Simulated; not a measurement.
## A series of single points on Pd

System: Pd (2 atoms in the cell).
Method: Kohn-Sham DFT of a periodic cell, PBEsol, all-electron LAPW, scalar-relativistic, no spin polarisation.

The 5 runs differ only in the geometry, by a strain of the cell at fixed fractional positions. Against run 3, the strain is εxy = η. The structure derives from a Materials Project entry.

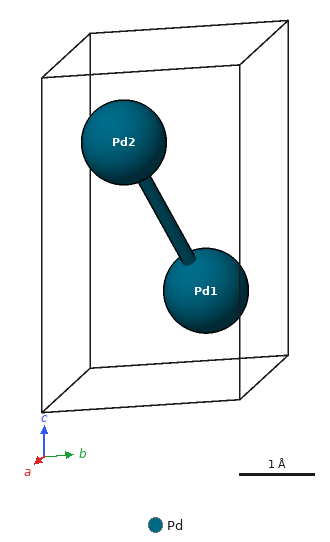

Figure 1. The structure of run 3 (ball-and-stick view of the cell of the calculation, seen slightly off an axis; atoms are numbered from 1 in the order of the input).

### Input of run 3
```yaml
crystal:
  lattice:
    - [2.7836650458, 0.0, 0.0]
    - [-1.3918325229, 2.4107246453, 0.0]
    - [0.0, 0.0, 4.628893]
  atoms:
    - { symbol: Pd, position: [0.3333333333, 0.6666666667, 0.25] }
    - { symbol: Pd, position: [0.6666666667, 0.3333333333, 0.75] }
kpoints:
  mp_grid: { grid: [11, 11, 6] }
scf:
  occupations: { method: fermi_dirac, width: 0.05 }
hamiltonian:
  xc: pbesol
  pseudopotentials: { kind: all_electron, lapw: { basis_error: 0.001 } }
output:
  forces: true
  stress: true
  eigenvalues: true
```

Command:
```bash
dft run input.yaml --threads 1 --pin off --max-ram 3072MiB --backend cpu --events-out ev --progress --plain --runs-dir out
```

Lattice vectors (Å) and fractional positions of run 3:
```
   2.783665    0.000000    0.000000
  -1.391833    2.410725    0.000000
   0.000000    0.000000    4.628893
Pd  0.333333  0.666667  0.250000
Pd  0.666667  0.333333  0.750000
```

Run 2 differs from it as follows:
```diff
-    - [2.7836650458, 0.0, 0.0]
-    - [-1.3918325229, 2.4107246453, 0.0]
+    - [2.7836650458, -0.0278366505, 0.0]
+    - [-1.4159397694, 2.4246429705, 0.0]
```

### Results, with one run withheld

| run | strain parameter η (%) | free energy per atom, from the lowest run given (meV) | pressure (GPa) |
| --- | --- | --- | --- |
| 1 | −2.0000 | 3.03 | −10.17 |
| 2 | −1.0000 | ? | ? |
| 3 | 0.0000 | 0.00 | −10.39 |
| 4 | 1.0000 | 0.76 | −10.34 |
| 5 | 2.0000 | 3.03 | −10.17 |

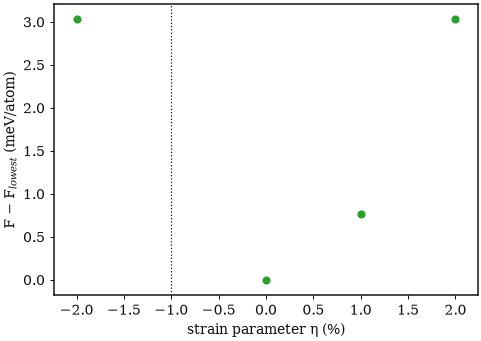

Figure 2. Free energy per atom of the runs given; the dotted line marks run 2.

Fit the runs given and predict run 2.

A quadratic polynomial in the coordinate, fitted to the 4 runs given, misses them by under 0.01 meV per atom. With x = η − 0.2500, it reads F = 0.048466 + 0.37882 x + 0.75727 x² (meV per atom). At run 2 it gives 0.76 meV per atom, and the run itself gives 0.76. The fit has its minimum at η = −0.0001 %.

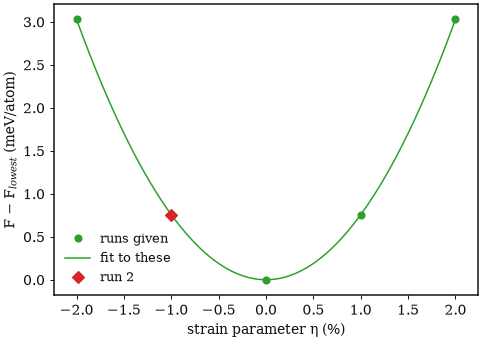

Figure 3. The fit and the withheld run.

### Output, shortened to warnings, some set-up lines, iterations and results (run 2)
```
Basis set: ecut = 264.94756985865695 eV, 309 PW (Γ), exchange–correlation at level 2
Symmetry: 4 space group operations
k-points: 244 of 726
Initial density: superposition of atomic densities (chi_scale 0.1, normalization cell)
[...]
SCF iter   1: F=—  HF=-274483.041623 eV  |F-HF|=—  |Δ(HF+E_count)|=         —  Δρ=5.57e-2  dr2=5.73e-1  ethr=1.02e-3  ⟨swp⟩=2.2  Hψ=52052  notcnv=0
SCF iter   2: F=—  HF=-274483.457880 eV  |F-HF|=—  |Δ(HF+E_count)|=   4.16e-1  Δρ=1.73e-2  dr2=3.64e-2  ethr=6.51e-5  ⟨swp⟩=2.0  Hψ=42426  notcnv=0
SCF iter   3: F=—  HF=-274480.848071 eV  |F-HF|=—  |Δ(HF+E_count)|=    2.61e0  Δρ=1.59e-2  dr2=5.23e-2  ethr=6.51e-5  ⟨swp⟩=3.0  Hψ=28522  notcnv=0
SCF iter   4: F=—  HF=-274480.851688 eV  |F-HF|=—  |Δ(HF+E_count)|=         —  Δρ=6.28e-3  dr2=1.21e-2  ethr=6.51e-5  ⟨swp⟩=2.0  Hψ=23466  notcnv=0
SCF iter   5: F=—  HF=-274480.855115 eV  |F-HF|=—  |Δ(HF+E_count)|=   3.43e-3  Δρ=1.69e-3  dr2=8.90e-4  ethr=2.16e-5  ⟨swp⟩=2.0  Hψ=22990  notcnv=0
SCF iter   6: F=—  HF=-274480.855138 eV  |F-HF|=—  |Δ(HF+E_count)|=   2.29e-5  Δρ=5.00e-4  dr2=4.66e-5  ethr=1.59e-6  ⟨swp⟩=2.0  Hψ=23868  notcnv=0
SCF iter   7: F=—  HF=-274480.855096 eV  |F-HF|=—  |Δ(HF+E_count)|=   4.20e-5  Δρ=2.14e-4  dr2=7.56e-6  ethr=8.32e-8  ⟨swp⟩=2.0  Hψ=23868  notcnv=0
SCF iter   8: F=—  HF=-274480.855097 eV  |F-HF|=—  |Δ(HF+E_count)|=   9.77e-7  Δρ=4.80e-5  dr2=5.05e-7  ethr=1.35e-8  ⟨swp⟩=2.0  Hψ=23868  notcnv=0
SCF iter   9: F=-274480.855097 eV  HF=-274480.855097 eV  |F-HF|=1.00e-8  |Δ(HF+E_count)|=   1.19e-7  Δρ=7.48e-6  dr2=1.50e-8  ethr=9.01e-10  ⟨swp⟩=2.0  Hψ=23868  notcnv=0
SCF 1 converged in 9 iterations: F = -274480.855097 eV  dr2 = 1.50e-8
SCF converged after 9 iterations
Free energy (F): -274480.855097 eV
Harris-Foulkes:  -274480.855097 eV  (|F-HF|=1.00e-8)
Internal energy: -274480.807482 eV  (E = F + TS)
E sigma→0 (E₀):  -274480.831289 eV
Entropy (-TS):   -0.047615 eV (-23.808 meV/atom)
Fermi energy:    19.926279 eV
--- Per-component energies (eV) ---
  E_band       = -6348.516985
  E_kinetic    = 286425.667518
  E_xc         = -7709.694657
  E_electrostatic = -553196.780342  (all electrons and nuclei)
  E_smearing   = -0.047615  (= −TS)
  E_closure    = 0.000000  (closes the sum)
  E_atoms      = -274472.095641  (free atoms, spherical and without spin; not in F)
  Σ components = -274480.855097   (vs F -274480.855097, Δ=0.00e0)
  Basis errors (estimates in eV, not in F): energy 2.3e-4 per atom: plane waves 2.1e-4 (1.0e-4 summed), levels above the bands 3.4e-117, relativity 2.8e-8, radial functions 3.0e-5, core shells 5.0e-8; eigenvalues (radial functions only) 4.6e-6; not estimated: angular momenta, meshes, grids; target …
--- Forces (eV/Å), atoms counted from 1 ---
  atom   1  Pd     0.03423131     0.00072770    -0.00000000
  atom   2  Pd    -0.03423131    -0.00072770     0.00000000
  max |Σ_I F_I| component: 0.00e0 eV/Å
--- Stress (GPa, compression-positive) ---
      -10.551834       0.887475       0.000000
        0.887475     -10.431470      -0.000000
        0.000000      -0.000000     -10.023670
  P = ⅓ Tr σ = -10.3357 GPa (-103.357 kbar)
```

Time and hardware: 5 timed runs behind this (PBEsol single point; inputs of 2 atoms) needed 43 s to 2.7 min of wall time each (median 2.5 min), on one thread of Intel Xeon at 2.5 GHz (Skylake/Cascade Lake). The hosts were shared, and the program was a development build.
